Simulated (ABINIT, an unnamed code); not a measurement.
# SiC (Moissanite 3C): elastic constants by linear response, part 2 of 3

Aim: elastic and dielectric response of SiC (Moissanite 3C).

ABINIT 10.8.3; DFT LDA, scalar-relativistic, plane waves, PseudoDojo norm-conserving pseudopotentials.

So far. Step 5 (Zone-centre response): The acoustic modes at Γ come out as far as 0.4 cm⁻¹ from zero, where they should vanish, a small numerical error; the Born charges miss their sum rule by 0.0016 e, which is good. The relaxed cell has a = 4.326 Å (conventional setting).

### 6. Modes with the sum rule

anaddb reads the merged derivatives, imposes the acoustic sum rule and charge neutrality, and adds the LO-TO term along chosen directions. Relaxed-ion constants follow from the clamped ones, the internal strain and the force constants.

anaddb.abi

```
ddb_filepath "gamma_DDB"
output_file "anaddb.abo"
outdata_prefix "anaddb"
asr 1
chneut 1
enunit 2
eivec 1
nph1l 1
qph1l 0.0 0.0 0.0 1.0
dieflag 3
nph2l 3
qph2l 
    1.0 0.0 0.0 0.0
    0.0 0.0 1.0 0.0
    1.0 1.0 1.0 0.0
elaflag 3
instrflag 1
piezoflag 3
```

mrgddb.in

```
gamma_DDB
merged
2
dfpt_gammao_DS2_DDB
gso_DDB
```

Run with:

```console
> mrgddb < mrgddb.in > mrgddb.log
> OMP_NUM_THREADS=1 anaddb anaddb.abi > anaddb.log
```

anaddb.abo, the main output file:

```text
[banners, grids, parts of the stress and lines that vanish by symmetry left out]
-outvars_anaddb: echo values of input variables ----------------------

 Flags :
[...]
Dielectric Tensor and Effective Charges
[...]
Effective charge tensors after
[...]
Phonon wavevector (reduced coordinates) :  0.00000  0.00000  0.00000
 Phonon energies in Hartree :
[...]
Phonon energies in meV     :
-  0.000000E+00  0.000000E+00  0.000000E+00  9.893885E+01  9.893885E+01
-  9.893885E+01
 Phonon frequencies in cm-1    :
-  0.000000E+00  0.000000E+00  0.000000E+00  7.979957E+02  7.979957E+02
-  7.979957E+02
 Phonon frequencies in Thz     :
-  0.000000E+00  0.000000E+00  0.000000E+00  2.392331E+01  2.392331E+01
-  2.392331E+01
 Phonon energies in Kelvin  :
-  0.000000E+00  0.000000E+00  0.000000E+00  1.148138E+03  1.148138E+03
-  1.148138E+03
[...]
-  1  0.00000000E+00  1.30686419E-06 -3.69884953E-03
-     0.00000000E+00  0.00000000E+00  0.00000000E+00
-  2  0.00000000E+00  1.30686444E-06 -3.69885024E-03
-     0.00000000E+00  0.00000000E+00  0.00000000E+00
[...]
-  1  0.00000000E+00  3.69884953E-03  1.30686419E-06
-     0.00000000E+00  0.00000000E+00  0.00000000E+00
-  2  0.00000000E+00  3.69885024E-03  1.30686444E-06
-     0.00000000E+00  0.00000000E+00  0.00000000E+00
[...]
-  1  3.69884976E-03  0.00000000E+00  0.00000000E+00
-     0.00000000E+00  0.00000000E+00  0.00000000E+00
-  2  3.69885048E-03  0.00000000E+00  0.00000000E+00
-     0.00000000E+00  0.00000000E+00  0.00000000E+00
[...]
-  1  2.54143070E-07  1.33978272E-07  2.41888530E-03
-     0.00000000E+00  0.00000000E+00  0.00000000E+00
-  2 -5.94266406E-07 -3.13283327E-07 -5.65611440E-03
-     0.00000000E+00  0.00000000E+00  0.00000000E+00
[...]
-  1  5.61162755E-07  2.41888525E-03 -1.34037229E-07
-     0.00000000E+00  0.00000000E+00  0.00000000E+00
-  2 -1.31217496E-06 -5.65611428E-03  3.13421185E-07
-     0.00000000E+00  0.00000000E+00  0.00000000E+00
[...]
-  1  2.41888524E-03 -5.61176833E-07 -2.54111981E-07
-     0.00000000E+00  0.00000000E+00  0.00000000E+00
-  2 -5.65611426E-03  1.31220788E-06  5.94193710E-07
-     0.00000000E+00  0.00000000E+00  0.00000000E+00
[...]
-     1         -0.000000    -0.000000     0.000000     0.000000
-     2         -0.000000    -0.000000    -0.000000     0.000000
-     3         -0.000000     0.000000     0.000000     0.000000
-     4          0.000375     0.000198     3.573844     3.573844
-     5          0.000829     3.573844    -0.000198     3.573844
-     6          3.573844    -0.000829    -0.000375     3.573844
[...]
-   1     Real    0.0000E+00  0.0000E+00  0.0000E+00  0.0000E+00  0.0000E+00  0.0000E+00  0.0000E+00
[...]
-   2     Real    0.0000E+00  0.0000E+00  0.0000E+00  0.0000E+00  0.0000E+00  0.0000E+00  0.0000E+00
[...]
-   3     Real    0.0000E+00  0.0000E+00  0.0000E+00  0.0000E+00  0.0000E+00  0.0000E+00  0.0000E+00
[...]
-   4     Real    5.3355E-12  1.4828E-12  4.8334E-04  2.8128E-12  5.0783E-08  2.6771E-08  4.8334E-04
[...]
-   5     Real    2.6014E-11  4.8334E-04  1.4841E-12  1.1213E-07 -6.2135E-12 -2.6783E-08  4.8334E-04
[...]
-   6     Real    4.8334E-04  2.6015E-11  5.3342E-12 -1.1213E-07 -5.0776E-08  1.1780E-11  4.8334E-04
[...]
Phonon at Gamma, with non-analyticity in the
[...]
Phonon energies in Hartree :
[...]
Phonon energies in meV     :
-  0.000000E+00  0.000000E+00  0.000000E+00  9.893885E+01  9.893885E+01
-  1.207318E+02
 Phonon frequencies in cm-1    :
-  0.000000E+00  0.000000E+00  0.000000E+00  7.979957E+02  7.979957E+02
-  9.737673E+02
 Phonon frequencies in Thz     :
-  0.000000E+00  0.000000E+00  0.000000E+00  2.392331E+01  2.392331E+01
-  2.919281E+01
 Phonon energies in Kelvin  :
-  0.000000E+00  0.000000E+00  0.000000E+00  1.148138E+03  1.148138E+03
-  1.401034E+03
[...]
-  1  0.00000000E+00  1.30316952E-06 -3.69884953E-03
-     0.00000000E+00  0.00000000E+00  0.00000000E+00
-  2  0.00000000E+00  1.30316977E-06 -3.69885025E-03
-     0.00000000E+00  0.00000000E+00  0.00000000E+00
[...]
Phonon at Gamma, with non-analyticity in the
[...]
Phonon energies in Hartree :
[...]
Phonon energies in meV     :
-  0.000000E+00  0.000000E+00  0.000000E+00  9.893885E+01  9.893885E+01
-  1.207318E+02
 Phonon frequencies in cm-1    :
-  0.000000E+00  0.000000E+00  0.000000E+00  7.979957E+02  7.979957E+02
-  9.737673E+02
 Phonon frequencies in Thz     :
-  0.000000E+00  0.000000E+00  0.000000E+00  2.392331E+01  2.392331E+01
-  2.919281E+01
 Phonon energies in Kelvin  :
-  0.000000E+00  0.000000E+00  0.000000E+00  1.148138E+03  1.148138E+03
-  1.401034E+03
[...]
Phonon at Gamma, with non-analyticity in the
[...]
Phonon energies in Hartree :
[...]
Phonon energies in meV     :
-  0.000000E+00  0.000000E+00  0.000000E+00  9.893885E+01  9.893885E+01
-  1.207318E+02
 Phonon frequencies in cm-1    :
-  0.000000E+00  0.000000E+00  0.000000E+00  7.979957E+02  7.979957E+02
-  9.737673E+02
 Phonon frequencies in Thz     :
-  0.000000E+00  0.000000E+00  0.000000E+00  2.392331E+01  2.392331E+01
-  2.919281E+01
 Phonon energies in Kelvin  :
-  0.000000E+00  0.000000E+00  0.000000E+00  1.148138E+03  1.148138E+03
-  1.401034E+03
[...]
-  1  7.96205502E-06 -3.69878462E-03 -2.04614646E-05
-     0.00000000E+00  0.00000000E+00  0.00000000E+00
-  2  7.96213527E-06 -3.69878526E-03 -2.04613899E-05
-     0.00000000E+00  0.00000000E+00  0.00000000E+00
[...]
-  1  3.69883720E-03  7.93181874E-06  5.49477723E-06
-     0.00000000E+00  0.00000000E+00  0.00000000E+00
-  2  3.69883783E-03  7.93174154E-06  5.49469957E-06
-     0.00000000E+00  0.00000000E+00  0.00000000E+00
[...]
-  1  4.58059705E-04  1.43474269E-03 -1.89280240E-03
-     0.00000000E+00  0.00000000E+00  0.00000000E+00
-  2 -1.07108762E-03 -3.35487953E-03  4.42596715E-03
-     0.00000000E+00  0.00000000E+00  0.00000000E+00
[...]
-  1  1.92115905E-03 -1.35727087E-03 -5.63888185E-04
-     0.00000000E+00  0.00000000E+00  0.00000000E+00
-  2 -4.49227392E-03  3.17372605E-03  1.31854788E-03
-     0.00000000E+00  0.00000000E+00  0.00000000E+00
[...]
Direction                     Dielectric constant
[...]
Elastic Tensor (clamped ion) (unit:10^2GP):
[...]
Elastic Tensor (relaxed ion) (unit:10^2GP):
[...]
Calculation of the tensor related to piezoelectric effetc
[...]
Proper piezoelectric constants (clamped ion) (unit:c/m^2)
[...]
Proper piezoelectric constants (relaxed ion) (unit:c/m^2)
[...]
0.00000000      0.04254434     -0.00000000
     -0.00000000     -0.00000000      0.04254431
-
```

Numbers from this step:

```
mean static dielectric constant      : 10.24
highest mode moved by the LO-TO term : 973.8 cm⁻¹
```

No LO-TO term; unit eigenvectors of the mass-weighted matrix, from anaddb's displacements. The modes at Γ (shares of kinetic energy by element, %):

```csv
mode,frequency (cm⁻¹),symmetry,Si %,C %
1,0.0,acoustic,70,30
2,0.0,acoustic,70,30
3,0.0,acoustic,70,30
4,798.0,T2,30,70
5,798.0,T2,30,70
6,798.0,T2,30,70
```

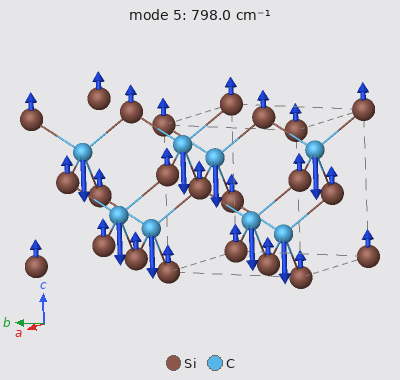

Displacement patterns of mode 5 at Γ; arrows are exaggerated. Bonds to atoms that aren't drawn are left out. 1×2×1 conventional cells are drawn. Some periodic images of atoms are drawn too.

Trace of the oscillator strength, degenerate modes summed. Lines of the infrared spectrum (strongest = 100):

```csv
position (cm⁻¹),lines merged,"IR intensity, relative"
798,3,100
```

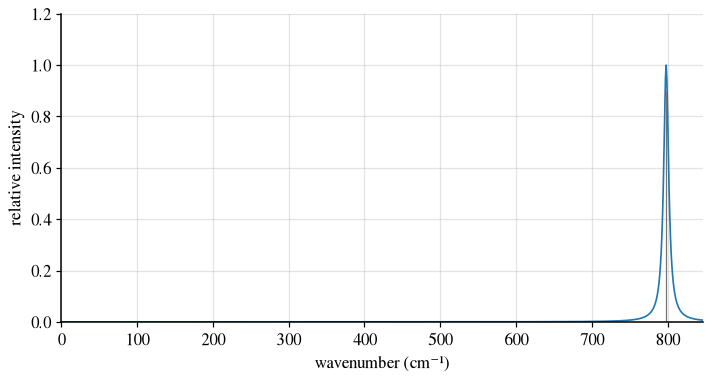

The infrared spectrum, broadened with Lorentzians of width 8 cm⁻¹; bars mark the lines.

Static dielectric tensor (ions relaxed, fixed cell):

```
10.24  0.00  0.00
 0.00 10.24  0.00
 0.00  0.00 10.24
```

C, clamped ions (GPa):

```
401.2 140.2 140.2   0.0   0.0   0.0
140.2 401.2 140.2   0.0   0.0   0.0
140.2 140.2 401.2   0.0   0.0   0.0
  0.0   0.0   0.0 284.2   0.0   0.0
  0.0   0.0   0.0   0.0 284.2   0.0
  0.0   0.0   0.0   0.0   0.0 284.2
```

C, relaxed ions (GPa):

```
401.2 140.2 140.2   0.0   0.0   0.0
140.2 401.2 140.2   0.0   0.0   0.0
140.2 140.2 401.2   0.0   0.0   0.0
  0.0   0.0   0.0 254.0   0.0   0.0
  0.0   0.0   0.0   0.0 254.0   0.0
  0.0   0.0   0.0   0.0   0.0 254.0
```

Piezoelectric e, clamped ions (C/m²). Tensor:

```csv
field along,xx,yy,zz,yz,xz,xy
x,0,0,0,-0.9052,0,0
y,0,0,0,0,-0.9052,0
z,0,0,0,0,0,-0.9052
```

Piezoelectric e, relaxed ions (C/m²). Tensor:

```csv
field along,xx,yy,zz,yz,xz,xy
x,0,0,0,0.0425,0,0
y,0,0,0,0,0.0425,0
z,0,0,0,0,0,0.0425
```

The rule moves no optical mode by more than 0.1 cm⁻¹.

### 7. A second program

A second program on the same cell, potentials, cutoff and meshes tests the implementation of the phonon response, not its convergence. Its field response is summed in its own way.

This step: DFT LDA, scalar-relativistic, plane waves, PseudoDojo norm-conserving pseudopotentials (unnamed code).

input.yaml

```yaml
crystal:
  lattice:
    - [0.0, 2.1628372774, 2.1628372774]
    - [2.1628372774, 0.0, 2.1628372774]
    - [2.1628372774, 2.1628372774, 0.0]
  atoms:
    - { symbol: Si, position: [0.0, 0.0, 0.0] }
    - { symbol: C, position: [0.25, 0.25, 0.25] }
kpoints:
  mp_grid: { grid: [12, 12, 12] }
hamiltonian:
  xc: lda
  pseudopotentials: { kind: nc, accuracy: standard }
scf:
  occupations: { method: fixed }
output:
  eigenvalues: true
basis:
  ecutwfc: 1006.821
phonons:
  method: dfpt
  dielectric: true
  rigid_motions: translations
```

Run with:

```console
> dft run input.yaml --threads 8 --pin off --max-ram 16384MiB --backend cpu --events-out ev --progress --plain --runs-dir out
```

The program printed:

```text
Warning: basis.ecutwfc = 1006.821 eV is below the records' recommended 1115.666836 eV, and the density's cutoff is lower with it unless basis.ecutrho_ratio is high enough to keep the records' density cutoff: compare with a run at a higher cutoff
Engine: dft, aarch64-unknown-linux-gnu
Pseudopotentials: kind: nc
Pseudopotential: Si, nc, valence charge 4, recommended cutoff 435.38218 eV (normal), Si.nc.paw (PseudoDojo's, or run here from an input of PseudoDojo's; its table is named by hamiltonian.pseudopotentials.accuracy)
Pseudopotential: C, nc, valence charge 4, recommended cutoff 1115.666836 eV (normal), C.nc.paw (PseudoDojo's, or run here from an input of PseudoDojo's; its table is named by hamiltonian.pseudopotentials.accuracy)
Functional definition: SPW92
  exchange = slater_x
  correlation = pw_c
Crystal: 2 atoms, lattice volume = 20.235 Å³
Basis set: ecut = 1006.821 eV, 1459 PW (Γ), exchange–correlation on 64×64×64 points (8 copies of the dense FFT grid, shifted against one another)
Bands: 8, of which v1, the nominal top of the filled ones, is band 4 counted from 1 (3 counted from 0)
Symmetry: 24 space group operations
k-points: 280 of 1728 (irreducible under 4 space group operations, time reversal used)
Non-local potential: Si, projectors of the file, l = 0: 2, l = 1: 2, l = 2: 2
Non-local potential: C, projectors of the file, l = 0: 2, l = 1: 2
Initial density: superposition of atomic densities (chi_scale 0.1, normalization cell, long waves kept (reshape's long-wave potential 0.00 eV rms))
Initial wavefunctions: pseudopotential atomic-orbital guess
Functional: x = slater, c = lda
SCF iter   1: F=—  HF=-282.454891 eV  |F-HF|=—  |Δ(HF+E_count)|=         —  Δρ=1.48e-1  dr2=5.29e0  ethr=3.10e-3  ⟨swp⟩=4.6  Hψ=16002  notcnv=0  defer=524
preconditioner: auto → none  [insulator: Δε(μ)=3.439 eV  Ē_g=14.919 eV  n_scr=0 (ndim 8)  ℏωp=23.3 eV  f_vac=0.000  ε∞_Penn≈3.4]
SCF iter   2: F=—  HF=-280.834133 eV  |F-HF|=—  |Δ(HF+E_count)|=    1.62e0  Δρ=5.07e-2  dr2=3.33e-1  ethr=3.10e-3  ⟨swp⟩=3.1  Hψ=7331  notcnv=0  defer=526
SCF iter   3: F=—  HF=-280.740175 eV  |F-HF|=—  |Δ(HF+E_count)|=   9.40e-2  Δρ=1.93e-2  dr2=3.80e-2  ethr=3.10e-3  ⟨swp⟩=2.6  Hψ=4246  notcnv=0  defer=529
SCF iter   4: F=—  HF=-280.731160 eV  |F-HF|=—  |Δ(HF+E_count)|=   9.02e-3  Δρ=1.08e-3  dr2=1.14e-4  ethr=4.75e-4  ⟨swp⟩=2.0  Hψ=2661  notcnv=0  defer=539
SCF iter   5: F=—  HF=-280.731203 eV  |F-HF|=—  |Δ(HF+E_count)|=   4.38e-5  Δρ=1.72e-4  dr2=2.34e-6  ethr=1.42e-6  ⟨swp⟩=2.1  Hψ=3571  notcnv=0  defer=546
SCF iter   6: F=—  HF=-280.731203 eV  |F-HF|=—  |Δ(HF+E_count)|=   1.17e-7  Δρ=2.26e-5  dr2=5.39e-8  ethr=2.93e-8  ⟨swp⟩=2.0  Hψ=3138  notcnv=0  defer=10
SCF iter   7: F=—  HF=-280.731203 eV  |F-HF|=—  |Δ(HF+E_count)|=   7.99e-8  Δρ=2.20e-6  dr2=3.53e-10  ethr=6.73e-10  ⟨swp⟩=1.9  Hψ=3062  notcnv=0
SCF iter   8: F=-280.731203 eV  HF=-280.731203 eV  |F-HF|=1.42e-12  |Δ(HF+E_count)|=  8.99e-11  Δρ=1.49e-7  dr2=2.56e-12  ethr=1.25e-12  ⟨swp⟩=7.2  Hψ=13801  notcnv=0
SCF 1 converged in 8 iterations: F = -280.731203 eV  dr2 = 2.56e-12
NSCF: frozen V_eff on 1 k-points
DFPT response loops at Γ: preconditioner auto → none (the input reference at scf.mixing.eps_inf says where Resta's filter doesn't serve); β = 0.50; Broyden in place of MSR1
── the response to a field inside a basis, on 12×12×12 k-points: an SCF that follows is theirs, and a resumed run solves both again ──
Bands: 5, of which v1, the nominal top of the filled ones, is band 4 counted from 1 (3 counted from 0)
k-points: 182 of 1728 (irreducible under 6 space group operations, time reversal used)
Initial density: handed on by an earlier stage of this run
Initial wavefunctions: pseudopotential atomic-orbital guess (no wavefunctions were taken with the density)
Eigensolver: Dense (182 Hₖ)
SCF iter   1: F=—  HF=-280.732199 eV  |F-HF|=—  |Δ(HF+E_count)|=         —  Δρ=3.28e-4  dr2=1.78e-6  ethr=1.00e-1
preconditioner: auto → none  [insulator: Δε(μ)=1.473 eV  Ē_g=10.739 eV  n_scr=0 (ndim 8)  ℏωp=23.3 eV  f_vac=0.000  ε∞_Penn≈5.7]
SCF iter   2: F=—  HF=-280.732200 eV  |F-HF|=—  |Δ(HF+E_count)|=   1.33e-6  Δρ=1.66e-4  dr2=3.90e-7  ethr=2.22e-8
SCF iter   3: F=-280.732201 eV  HF=-280.732201 eV  |F-HF|=1.36e-8  |Δ(HF+E_count)|=   4.91e-7  Δρ=4.01e-5  dr2=6.71e-8  ethr=4.88e-9
SCF 1 converged in 3 iterations: F = -280.732201 eV  dr2 = 6.71e-8
DFPT response loops at Γ: mixed as the last ones told, above
SCF converged after 8 iterations
Free energy (F): -280.731203 eV
Harris-Foulkes:  -280.731203 eV  (|F-HF|=1.42e-12)
Internal energy: -280.731203 eV  (E = F + TS)
E sigma→0 (E₀):  -280.731203 eV
Fermi energy:    9.534346 eV
--- Per-component energies (eV) ---
  E_band       = 28.859161
  E_kinetic    = 162.495364
  E_local      = -92.272678  (includes V_loc(G=0)·N_el)
  E_nonlocal   = 8.012108
  E_hartree    = 31.218048
  E_xc         = -103.272098
  E_vxc        = -111.811716  (∫ρ·V_xc dr)
  E_ewald      = -286.911948
  E_smearing   = -0.000000  (= −TS)
  E_closure    = -0.000000  (closes the sum)
  Σ components = -280.731203   (vs F -280.731203, Δ=0.00e0)
--- Band table (eV; the first three rows and the last of 280) ---
  k-point 0: bands = ["-5.9664", "9.5343", "9.5343", "9.5343", "16.0849", "16.8919", "16.8919", "16.8919"]
  k-point 1: bands = ["-5.8278", "8.8132", "9.4382", "9.4382", "16.2628", "17.0692", "17.0692", "17.0852"]
  k-point 2: bands = ["-5.4158", "7.1641", "9.2005", "9.2005", "16.0429", "17.4117", "17.4117", "18.0271"]
  k-point 279: bands = ["-0.5041", "2.4591", "4.4113", "4.7351", "14.7192", "19.0914", "19.1142", "19.2803"]
--- Phonons (Γ-DFPT): 2 representative perturbations + reference, on 280 of 1728 k-points (Σ response iterations 6) ---
  k mesh reduced under 4 symmetry operations, with k and −k counted as one. Each operation leaves every solved perturbation unchanged. A smaller set is not considered because the run solves the response to a homogeneous field
  ASR residual: 1.011e-4 → 0.000e0 eV/Å²; symmetrization residual: 1.521e-9 eV/Å²
  ASR residual per site (eV/Å²): 4.26e-6 1.01e-4
  Γ frequencies (cm⁻¹): 0.00 0.00 0.00 798.01 798.01 798.01
  ε∞ (high-frequency dielectric tensor):
        6.869513    -0.000000     0.000000
       -0.000000     6.869513     0.000000
        0.000000     0.000000     6.869513
  ε⁰ (static dielectric tensor: ions relaxed, cell fixed):
       10.233248     0.000000     0.000000
        0.000000    10.233248    -0.000000
        0.000000    -0.000000    10.233248
  ε⁰ − ε∞ (ionic part):
        3.363735     0.000000     0.000000
        0.000000     3.363735    -0.000000
        0.000000    -0.000000     3.363735
  softest optical mode at Γ: 798.01 cm⁻¹; the repairs (sum rule, projections) moved no ω² at Γ by more than (1.51 cm⁻¹)²
  Born effective charges Z* (e; rows j = field, columns β = displacement):
    site 0:
         2.72230    0.00000    0.00000
        -0.00000    2.72230    0.00000
        -0.00000    0.00000    2.72230
    site 1:
        -2.72230   -0.00000   -0.00000
         0.00000   -2.72230   -0.00000
         0.00000   -0.00000   -2.72230
  Z* charge neutrality: 2.396e-4 e pre-enforcement
  solved inside a basis spanned on kpoints, on 12×12×12 k-points, its susceptibility summed on 16×16×16: ε∞ is read to err by 1.9e-2, Z* by 8.8e-3 e (field_mesh: kpoints solves on kpoints); Z* is corrected for what the basis lacks
  optical modes at Γ without the LO–TO term, one row a degenerate level:
      ω (cm⁻¹)  modes    IR ((D/Å)²/amu)
        798.01      3            60.9681
  optical modes at Γ + LO–TO along q̂ = [1.0000, 0.0000, 0.0000]:
      ω (cm⁻¹)  modes    IR ((D/Å)²/amu)
        798.01      2            40.6454
        973.99      1            20.3227
  optical modes at Γ + LO–TO along q̂ = [0.0000, 1.0000, 0.0000]:
      ω (cm⁻¹)  modes    IR ((D/Å)²/amu)
        798.01      2            40.6454
        973.99      1            20.3227
  optical modes at Γ + LO–TO along q̂ = [0.0000, 0.0000, 1.0000]:
      ω (cm⁻¹)  modes    IR ((D/Å)²/amu)
        798.01      2            40.6454
        973.99      1            20.3227
```

Elapsed: 13 s, on 8 threads; peak memory 0.82 GiB; 94 s of CPU time.

This step gave:

```
sum-rule residual before enforcement             : 1.01e-4 eV/Å²
miss of the charge sum rule                      : 2.40e-4 e
estimated error of the dielectric tensor         : 0.01932
estimated error of the Born charges              : 0.008781 e
highest optical zone-centre mode (no LO-TO term) : 798.0 cm⁻¹
lowest optical zone-centre mode                  : 798.0 cm⁻¹
mean high-frequency dielectric constant          : 6.870
largest Born charge in size (third of the trace) : 2.722 e
mean static dielectric constant                  : 10.23
highest mode moved by the LO-TO term             : 974.0 cm⁻¹
```

Transverse modes. Infrared lines, with heights relative to the strongest:

```csv
position (cm⁻¹),label,"IR intensity ((D/Å)²/amu), degenerate modes summed, relative"
798,T2,100
```

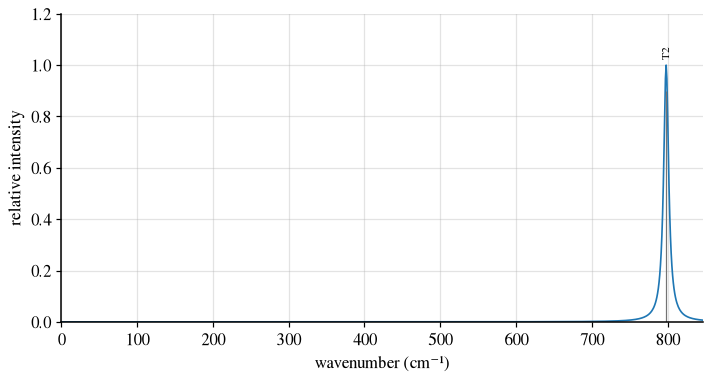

The infrared spectrum, broadened with Lorentzians of width 8 cm⁻¹; bars mark the lines.

### 8. Side by side: ABINIT PseudoDojo and the unnamed code, PseudoDojo

Numbers from this step:

| Property | Result |
| --- | --- |
| root-mean-square difference | 0.01 cm⁻¹ |
| largest difference | 0.01 cm⁻¹ |

Frequencies side by side, by row:

```csv
q (reciprocal lattice),mode,ABINIT PseudoDojo (cm⁻¹),"unnamed code, PseudoDojo (cm⁻¹)"
0 0 0,1,0,0
0 0 0,2,0,0
0 0 0,3,0,0
0 0 0,4,798,798
0 0 0,5,798,798
0 0 0,6,798,798
```

The two runs side by side. Further quantities:

```csv
quantity,ABINIT PseudoDojo,"unnamed code, PseudoDojo"
mean ε∞,6.88,6.869
"largest Born charge in size (e; the first before, the second after the charge sum rule)",2.723,2.722
summed IR intensity ((D/Å)²/amu),60.98,60.97
```

At the zone centre the largest difference (acoustic modes at Γ apart) is 0.001 % of the highest mode.

[end of part 2 of 3]

[Host names and launcher messages were left out of these logs when they were recorded.]

[Logs are printed without paths, hosts, clocks, repeated set-up lines and the standing remarks that a program may print on its own settings, such as how far it seeks lower states.]

[Hosts, paths, dates, database ids (printed as entryN), source tags and the programs' standing remarks are cut or masked in the printed files.]
